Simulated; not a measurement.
# BaIrO₃ seen along its three axes

BaIrO₃ (space group I4/mcm, No. 140), a = 5.668 Å and c = 7.994 Å. The picture shows the structure after relaxing cell and atoms with PBEsol.

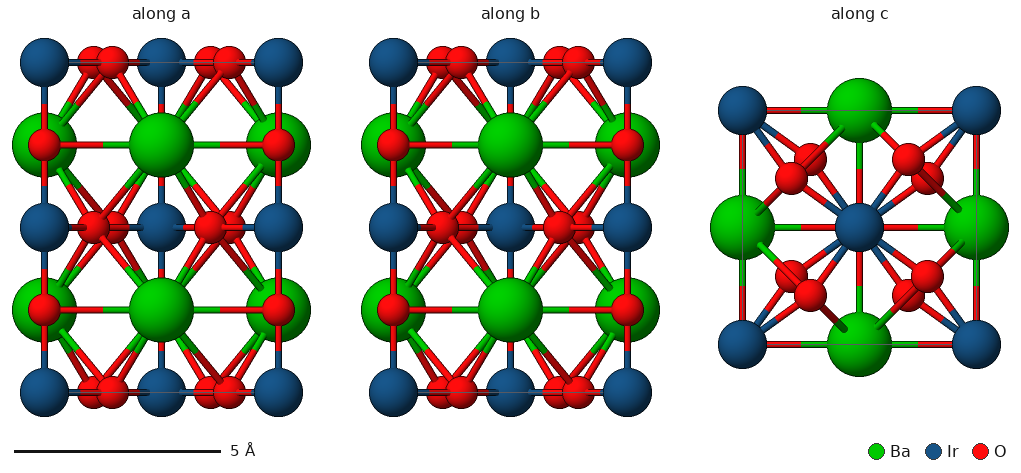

Down c the outline of the cell is a square, 5.67 Å on a side. The other two views show the cell's height c = 7.99 Å.

Atoms that lie behind one another merge in such a view: the 45 balls drawn show at 27 places down a, 27 places down b and 17 places down c.

The run (cell relaxation, PBEsol, BaIrO3, 10 atoms, k-mesh 10×10×10, cutoff 420 eV) took 31 s on 4 threads of Intel Xeon Platinum 8559C (Emerald Rapids), shared host.
